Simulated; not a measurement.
**Mg_Ga in GaN (P6_3mc): charge-transition levels and formation energies**

Charge states of Mg_Ga in GaN (P6_3mc), set against the band edges. Model: a cell of 72 host atoms with 1 Ga taken out and 1 Mg put in.

Program: an electronic-structure code. Level of theory: place-levels on r2SCAN runs: charge-transition levels and formation energies with image-charge correction and potential alignment at the atomic sites; PAW set soft_1. Results are calculated unless marked as measured.

**What experiment says.**

“Thermoelectric Properties of GaN with Carrier Concentration Modulation: An Experimental and Theoretical Investigation” (2020, arxiv:2008.11387) quotes from earlier work for GaN, wurtzite (bulk crystal): band gap (direct gap at Gamma, literature experimental value) 3.4 eV [Rounded literature gap quoted in passing in the theory part; sample, method and …].

## (1) The structure

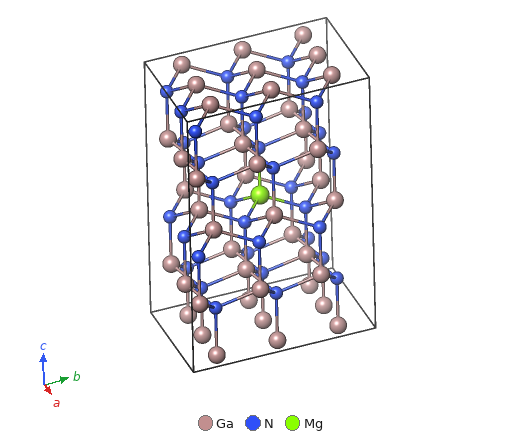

The cell as given, slightly off an axis (gallium pink, nitrogen blue, magnesium green). Some periodic images of atoms are drawn too.

The cell holds 72 atoms: 35 Ga, 36 N and 1 Mg. Cell: a = 9.550 Å, b = 9.550 Å, c = 10.368 Å, α = 90.0°, β = 90.0°, γ = 120.0°. It derives from GaN (space group P6_3mc). Nearest the centre at fractional (0.444, 0.556, 0.500): Mg34 at 0.00 Å, N11 at 1.95 Å, N43 at 1.95 Å, N35 at 1.95 Å, N40 at 1.95 Å, Ga9 at 3.18 Å, Ga13 at 3.18 Å, Ga41 at 3.18 Å.

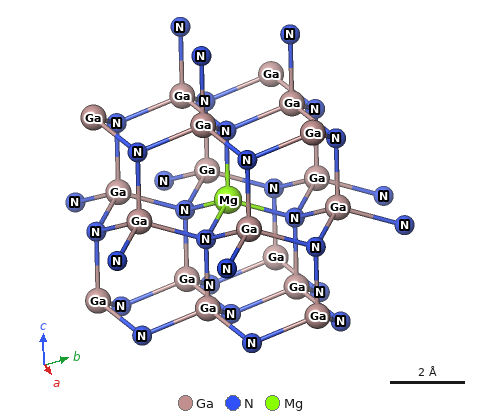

The atoms within 5 Å of the centre.

As a file:

```xyz
72
Lattice="9.5498 0.0000 0.0000 -4.7749 8.2704 0.0000 0.0000 0.0000 10.3677" Properties=species:S:1:pos:R:3 pbc="T T T"
Ga    1.5916    0.9189    2.5873
Ga    0.0000    1.8379    5.1792
N     1.5916    0.9189    4.5405
N     0.0000    1.8379    1.9486
Ga    1.5916    0.9189    7.7711
Ga    0.0000    1.8379   10.3630
N     1.5916    0.9189    9.7243
N     0.0000    1.8379    7.1324
Ga    0.0000    3.6757    2.5873
Ga   -1.5916    4.5947    5.1792
N     0.0000    3.6757    4.5405
N    -1.5916    4.5947    1.9486
Ga    0.0000    3.6757    7.7711
Ga   -1.5916    4.5947   10.3630
N     0.0000    3.6757    9.7243
N    -1.5916    4.5947    7.1324
Ga   -1.5916    6.4325    2.5873
Ga   -3.1833    7.3515    5.1792
N    -1.5916    6.4325    4.5405
N    -3.1833    7.3515    1.9486
Ga   -1.5916    6.4325    7.7711
Ga   -3.1833    7.3515   10.3630
N    -1.5916    6.4325    9.7243
N    -3.1833    7.3515    7.1324
Ga    4.7749    0.9189    2.5873
Ga    3.1833    1.8379    5.1792
N     4.7749    0.9189    4.5405
N     3.1833    1.8379    1.9486
Ga    4.7749    0.9189    7.7711
Ga    3.1833    1.8379   10.3630
N     4.7749    0.9189    9.7243
N     3.1833    1.8379    7.1324
Ga    3.1833    3.6757    2.5873
Mg    1.5916    4.5947    5.1792
N     3.1833    3.6757    4.5405
N     1.5916    4.5947    1.9486
Ga    3.1833    3.6757    7.7711
Ga    1.5916    4.5947   10.3630
N     3.1833    3.6757    9.7243
N     1.5916    4.5947    7.1324
Ga    1.5916    6.4325    2.5873
Ga    0.0000    7.3515    5.1792
N     1.5916    6.4325    4.5405
N     0.0000    7.3515    1.9486
Ga    1.5916    6.4325    7.7711
Ga    0.0000    7.3515   10.3630
N     1.5916    6.4325    9.7243
N     0.0000    7.3515    7.1324
Ga    7.9582    0.9189    2.5873
Ga    6.3665    1.8379    5.1792
N     7.9582    0.9189    4.5405
N     6.3665    1.8379    1.9486
Ga    7.9582    0.9189    7.7711
Ga    6.3665    1.8379   10.3630
N     7.9582    0.9189    9.7243
N     6.3665    1.8379    7.1324
Ga    6.3665    3.6757    2.5873
Ga    4.7749    4.5947    5.1792
N     6.3665    3.6757    4.5405
N     4.7749    4.5947    1.9486
Ga    6.3665    3.6757    7.7711
Ga    4.7749    4.5947   10.3630
N     6.3665    3.6757    9.7243
N     4.7749    4.5947    7.1324
Ga    4.7749    6.4325    2.5873
Ga    3.1833    7.3515    5.1792
N     4.7749    6.4325    4.5405
N     3.1833    7.3515    1.9486
Ga    4.7749    6.4325    7.7711
Ga    3.1833    7.3515   10.3630
N     4.7749    6.4325    9.7243
N     3.1833    7.3515    7.1324
```

Screening for the image-charge correction: ε∞ = (5.83, 5.83, 6.02), ε0 = (10.10, 10.10, 11.19), computed on the host (DFPT, PBEsol, on the r2SCAN cell), and a cell off the functional's own equilibrium shifts the ionic part.

The cell's shortest repeat is 9.5 Å.

## (2) The runs of each charge state

Levels follow from differences of total energies between charge states, each relaxed by itself.

Random displacements of about 0.05 Å break the site symmetry at the start, so that the relaxation can reach a distorted minimum if there is one. Forces are taken at one point at (¼, ¼, ¼). The cell holds 1 electron more than the neutral one, with a uniform background that keeps it neutral on the whole.

The sampling was tested on the host first: at the k-points planned (1x1x1 shifted 0.25 0.25 0.25) its energy lies -0.023 eV an atom from the dense-mesh value, a large miss, so this sampling is coarse for the host.

One of the inputs; charge, spin and start change from state to state.

The input, qm1.relax/input.yaml:

```yaml
crystal:
  lattice:
    - [9.54981763, 0.0, 0.0]
    - [-4.77490882, 8.27038467, 0.0]
    - [0.0, 0.0, 10.36766323]
  atoms:
    - { symbol: Ga, position: [0.22222222, 0.11111111, 0.24955312] }
    - { symbol: Ga, position: [0.11111111, 0.22222222, 0.49955312] }
    - { symbol: "N", position: [0.22222222, 0.11111111, 0.43794688] }
    - { symbol: "N", position: [0.11111111, 0.22222222, 0.18794688] }
    - { symbol: Ga, position: [0.22222222, 0.11111111, 0.74955312] }
    - { symbol: Ga, position: [0.11111111, 0.22222222, 0.99955312] }
    - { symbol: "N", position: [0.22222222, 0.11111111, 0.93794688] }
    - { symbol: "N", position: [0.11111111, 0.22222222, 0.68794688] }
    - { symbol: Ga, position: [0.22222222, 0.44444444, 0.24955312] }
    - { symbol: Ga, position: [0.11111111, 0.55555556, 0.49955312] }
    - { symbol: "N", position: [0.22222222, 0.44444444, 0.43794688] }
    - { symbol: "N", position: [0.11111111, 0.55555556, 0.18794688] }
    - { symbol: Ga, position: [0.22222222, 0.44444444, 0.74955312] }
    - { symbol: Ga, position: [0.11111111, 0.55555556, 0.99955312] }
    - { symbol: "N", position: [0.22222222, 0.44444444, 0.93794688] }
    - { symbol: "N", position: [0.11111111, 0.55555556, 0.68794688] }
    - { symbol: Ga, position: [0.22222222, 0.77777778, 0.24955312] }
    - { symbol: Ga, position: [0.11111111, 0.88888889, 0.49955312] }
    - { symbol: "N", position: [0.22222222, 0.77777778, 0.43794688] }
    - { symbol: "N", position: [0.11111111, 0.88888889, 0.18794688] }
    - { symbol: Ga, position: [0.22222222, 0.77777778, 0.74955312] }
    - { symbol: Ga, position: [0.11111111, 0.88888889, 0.99955312] }
    - { symbol: "N", position: [0.22222222, 0.77777778, 0.93794688] }
    - { symbol: "N", position: [0.11111111, 0.88888889, 0.68794688] }
    - { symbol: Ga, position: [0.55555556, 0.11111111, 0.24955312] }
    - { symbol: Ga, position: [0.44444444, 0.22222222, 0.49955312] }
    - { symbol: "N", position: [0.55555556, 0.11111111, 0.43794688] }
    - { symbol: "N", position: [0.44444444, 0.22222222, 0.18794688] }
    - { symbol: Ga, position: [0.55555556, 0.11111111, 0.74955312] }
    - { symbol: Ga, position: [0.44444444, 0.22222222, 0.99955312] }
    - { symbol: "N", position: [0.55555556, 0.11111111, 0.93794688] }
    - { symbol: "N", position: [0.44444444, 0.22222222, 0.68794688] }
    - { symbol: Ga, position: [0.55555556, 0.44444444, 0.24955312] }
    - { symbol: Mg, position: [0.44444444, 0.55555556, 0.49955312] }
    - { symbol: "N", position: [0.55555556, 0.44444444, 0.43794688] }
    - { symbol: "N", position: [0.44444444, 0.55555556, 0.18794688] }
    - { symbol: Ga, position: [0.55555556, 0.44444444, 0.74955312] }
    - { symbol: Ga, position: [0.44444444, 0.55555556, 0.99955312] }
    - { symbol: "N", position: [0.55555556, 0.44444444, 0.93794688] }
    - { symbol: "N", position: [0.44444444, 0.55555556, 0.68794688] }
    - { symbol: Ga, position: [0.55555556, 0.77777778, 0.24955312] }
    - { symbol: Ga, position: [0.44444444, 0.88888889, 0.49955312] }
    - { symbol: "N", position: [0.55555556, 0.77777778, 0.43794688] }
    - { symbol: "N", position: [0.44444444, 0.88888889, 0.18794688] }
    - { symbol: Ga, position: [0.55555556, 0.77777778, 0.74955312] }
    - { symbol: Ga, position: [0.44444444, 0.88888889, 0.99955312] }
    - { symbol: "N", position: [0.55555556, 0.77777778, 0.93794688] }
    - { symbol: "N", position: [0.44444444, 0.88888889, 0.68794688] }
    - { symbol: Ga, position: [0.88888889, 0.11111111, 0.24955312] }
    - { symbol: Ga, position: [0.77777778, 0.22222222, 0.49955312] }
    - { symbol: "N", position: [0.88888889, 0.11111111, 0.43794688] }
    - { symbol: "N", position: [0.77777778, 0.22222222, 0.18794688] }
    - { symbol: Ga, position: [0.88888889, 0.11111111, 0.74955312] }
    - { symbol: Ga, position: [0.77777778, 0.22222222, 0.99955312] }
    - { symbol: "N", position: [0.88888889, 0.11111111, 0.93794688] }
    - { symbol: "N", position: [0.77777778, 0.22222222, 0.68794688] }
    - { symbol: Ga, position: [0.88888889, 0.44444444, 0.24955312] }
    - { symbol: Ga, position: [0.77777778, 0.55555556, 0.49955312] }
    - { symbol: "N", position: [0.88888889, 0.44444444, 0.43794688] }
    - { symbol: "N", position: [0.77777778, 0.55555556, 0.18794688] }
    - { symbol: Ga, position: [0.88888889, 0.44444444, 0.74955312] }
    - { symbol: Ga, position: [0.77777778, 0.55555556, 0.99955312] }
    - { symbol: "N", position: [0.88888889, 0.44444444, 0.93794688] }
    - { symbol: "N", position: [0.77777778, 0.55555556, 0.68794688] }
    - { symbol: Ga, position: [0.88888889, 0.77777778, 0.24955312] }
    - { symbol: Ga, position: [0.77777778, 0.88888889, 0.49955312] }
    - { symbol: "N", position: [0.88888889, 0.77777778, 0.43794688] }
    - { symbol: "N", position: [0.77777778, 0.88888889, 0.18794688] }
    - { symbol: Ga, position: [0.88888889, 0.77777778, 0.74955312] }
    - { symbol: Ga, position: [0.77777778, 0.88888889, 0.99955312] }
    - { symbol: "N", position: [0.88888889, 0.77777778, 0.93794688] }
    - { symbol: "N", position: [0.77777778, 0.88888889, 0.68794688] }
  host:
    repeats: [3, 3, 2]
    atoms:
      - { symbol: Ga, position: [0.66666667, 0.33333333, 0.49910624] }
      - { symbol: Ga, position: [0.33333333, 0.66666667, 0.99910624] }
      - { symbol: "N", position: [0.66666667, 0.33333333, 0.87589376] }
      - { symbol: "N", position: [0.33333333, 0.66666667, 0.37589376] }
total_charge: -1
basis:
  ecutwfc: 500
  xc_grid: 2
hamiltonian:
  xc: r2scan
  pseudopotentials: { kind: paw, paw: { folder: soft_1 } }
kpoints:
  mp_grid: { grid: [1, 1, 1], shift: [0.25, 0.25, 0.25] }
scf:
  occupations: { method: fixed }
  max_iter: 60
output:
  forces: true
  charged_corrections:
    epsilon: [5.83, 5.83, 6.02]
    static_epsilon: [10.1, 10.1, 11.19]
    defect_position: [0.444444, 0.555556, 0.499553]
relax:
  f_tol: 0.02
  max_steps: 80
  random_displacement: { amplitude: 0.05, seed: 2150 }
checkpoint:
  write: "../qm1.relax.run"
  compress: false
  write_wavefunctions: true
  write_every: 100000
```

Started as:

```
$ dft run input.yaml --threads 8 --pin off --max-ram 15073MiB --backend cpu --events-out ev --progress --plain --runs-dir out
```

Defect states can disperse in a cell of this size, so the energy is taken again at a 2×2×2 shifted mesh, on the relaxed structure.

The run of this state that the levels use, under r2SCAN:

The input, qm1.point/input.yaml:

```yaml
crystal:
  checkpoint: "../qm1.relax.run"
  host: checkpoint
total_charge: -1
basis:
  ecutwfc: 500
  xc_grid: 2
hamiltonian:
  xc: r2scan
  pseudopotentials: { kind: paw, paw: { folder: soft_1 } }
kpoints:
  mp_grid: { grid: [2, 2, 2], shift: [0.5, 0.5, 0.5] }
scf:
  occupations: { method: fermi_dirac, width: 0.01 }
  max_iter: 60
output:
  forces: true
  eigenvalues: true
  charged_corrections:
    epsilon: [5.83, 5.83, 6.02]
    static_epsilon: [10.1, 10.1, 11.19]
    defect_position: [0.444444, 0.555556, 0.499553]
  eigenstates: { localisation: true }
  populations: true
  band_densities: [{ bands: [v1, v1] }, { bands: [c1, c1] }]
  write_density: true
  write_potential: true
  volumetric_format: npy
checkpoint:
  read: "../qm1.relax.run"
  write: "../qm1.point.run"
  compress: false
  write_wavefunctions: false
  write_every: 100000
```

Relaxations under r2SCAN at one point at (¼, ¼, ¼); times on 8 threads of Arm Neoverse V1, shared host:

```
charge  moment (μB)  occupations        outcome  steps  largest displacement against the far atoms (Å)     time
    −1            0        fixed      converged      7                                            0.08  2.2 min
     0            1        fixed      converged      6                                            0.11  4.9 min
    +1            0        fixed  not converged      -                                               -     71 s
    +1            0  fermi-dirac      converged      6                                            0.10  2.2 min
    +1            2        fixed      converged      6                                            0.10  4.7 min
```

Single points under r2SCAN at a 2×2×2 shifted mesh; times on 8 threads of Arm Neoverse V1, shared host:

```
charge  moment (μB)  occupations    outcome     time
    −1            0  fermi-dirac  converged  1.9 min
     0            1  fermi-dirac  converged  8.6 min
    +1            0  fermi-dirac  converged  2.6 min
    +1            2  fermi-dirac  converged  7.2 min
```

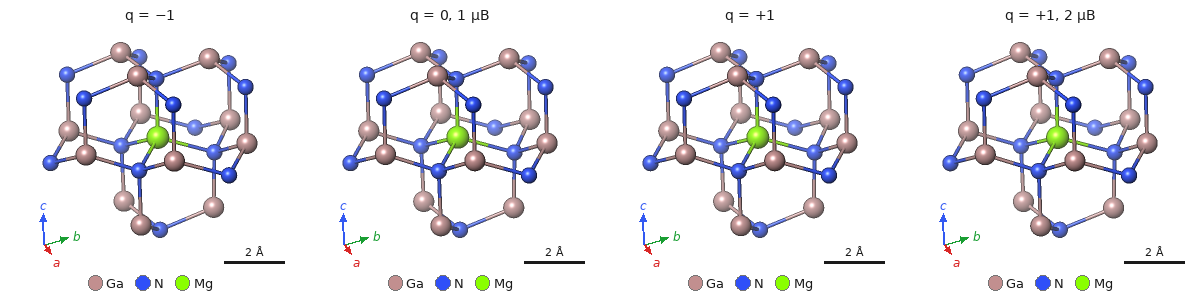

The structures near the centre after relaxation with r2SCAN, by charge.

Distances (Å) from Mg34 to the nearest atoms after relaxation with r2SCAN:

```
charge  moment (μB)      1.      2.      3.      4.       5.       6.
    −1            0  N 2.02  N 2.03  N 2.03  N 2.04  Ga 3.16  Ga 3.16
     0            1  N 2.03  N 2.03  N 2.03  N 2.06  Ga 3.17  Ga 3.17
    +1            0  N 2.03  N 2.03  N 2.04  N 2.06  Ga 3.17  Ga 3.17
    +1            2  N 2.03  N 2.04  N 2.05  N 2.06  Ga 3.17  Ga 3.17
```

(Continued in part 2 of 2.)

[Logs are printed without paths, hosts, clocks, repeated set-up lines and the standing remarks that a program may print on its own settings, such as how far it seeks lower states.]

[Hosts, paths, dates, database ids (printed as entryN), source tags and the programs' standing remarks are cut or masked in the printed files.]

[Where a table of states has a column of steps, it counts the stored structures, which are thinned; the runs took as many ionic steps or more.]

[A defect's name tells the site on which it was built; relaxed atoms can leave that site.]

[For some hosts the program warned that the k-mesh of the response run may be too coarse for force constants and the static dielectric constant; such warnings are not shown here.]
